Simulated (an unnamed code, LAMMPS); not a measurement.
# Gap against volume in glassy 61SiO2-18Al2O3-16Na2O-5SnO2 (mol %) (148 atoms)

Density of this cell: 2.64 g/cm³. The cell holds 148 atoms: 27 Si, 16 Al, 14 Na, 2 Sn and 89 O. Its edges and angles: a = 12.733 Å, b = 12.694 Å, c = 12.356 Å, α = 90.0°, β = 90.3°, γ = 90.7°. The starting structure: 148 atoms (27 Si, 16 Al, 14 Na, 2 Sn, 89 O) placed at random at 2.66 g/cm³, melted at 4000 K for 10 ps at fixed volume with the Morse and Coulomb pair potential with partial charges (Pedone, Malavasi, Menziani, Cormack and Segre, J. Phys. Chem. B 110, 11780 (2006)). Quenched from 4000 K to 300 K at 25 K/ps and fixed volume, held 10 ps at zero pressure.

Calculated with the unnamed code: Kohn-Sham DFT, PBE, PAW (set soft_2), plane waves; cutoff 420 eV, Γ point, gaussian smearing of 0.05 eV. The relaxed cell was scaled evenly and the atoms were relaxed at each volume. The gap is that between the highest filled and the lowest empty Kohn-Sham level on the run's k-points.

| volume (Å³/atom) | gap (eV) |
| --- | --- |
| 12.683 | 2.703 |
| 13.088 | 2.658 |
| 13.493 | 2.528 |
| 13.897 | ? |
| 14.302 | 2.190 |

Task: Fit a straight line in ln V to the rows given and interpolate to the withheld row.

Worked fit:

A volume deformation potential makes the spacing linear in u = ln(V/V0), with V0 = 13.493 Å³ the relaxed volume; v is the spacing.

| u = ln(V/V0) | v (eV) |
| --- | --- |
| -0.0618759 | 2.7028 |
| -0.0304588 | 2.6579 |
| 0 | 2.5276 |
| 0.0582691 | 2.1899 |

With n = 4: mean u = -0.00851640, mean v = 2.51955, Σ(u − ū)² = 0.0078615, Σ(u − ū)(v − v̄) = -0.034761. Slope b = -0.034761 / 0.0078615 = -4.4217; intercept a = v̄ − b ū = 2.4819.

At the withheld volume u = 0.02956, and v = a + b u.

Prediction at 13.897: 2.351 eV. The run gave 2.372 eV, so the fit is low by 0.021 eV (0.89 % of the value).

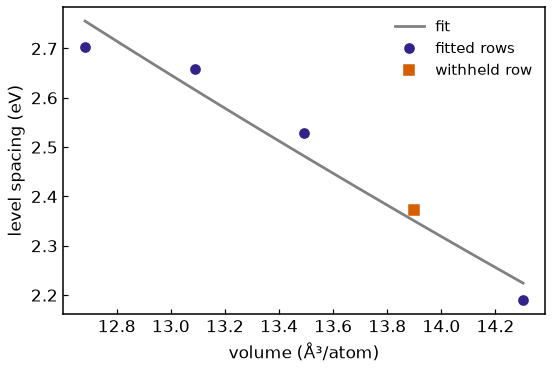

The fit, the rows that it rests on and the withheld row.

The slope, -4.42 eV, says that the spacing narrows on expansion. Among the rows given, the largest miss of the fit is at 12.683, by 0.053 eV (10 % of the range of the table).

Limits: The table spans 12 % in volume, wide for a linear law. Semilocal functionals tend to put gaps under measured ones. Only the Γ point is sampled. Defect or tail levels can set the spacing of a disordered cell.

Measured cost of this study's runs, whether or not they are used above (unnamed code, PBE, Na14Al16Si27Sn2O89, 148 atoms, k-mesh 1×1×1, cutoff 420 eV), all on 4 threads of Arm Neoverse V1, shared host:

| run | runs | wall time |
| --- | --- | --- |
| SCF and DOS | 1 | 61 s |
| relaxation of atoms | 4 | 4.9 to 6.8 min each |

[Hosts, paths, dates, database ids (printed as entryN), source tags and the programs' standing remarks are cut or masked in the printed files.]
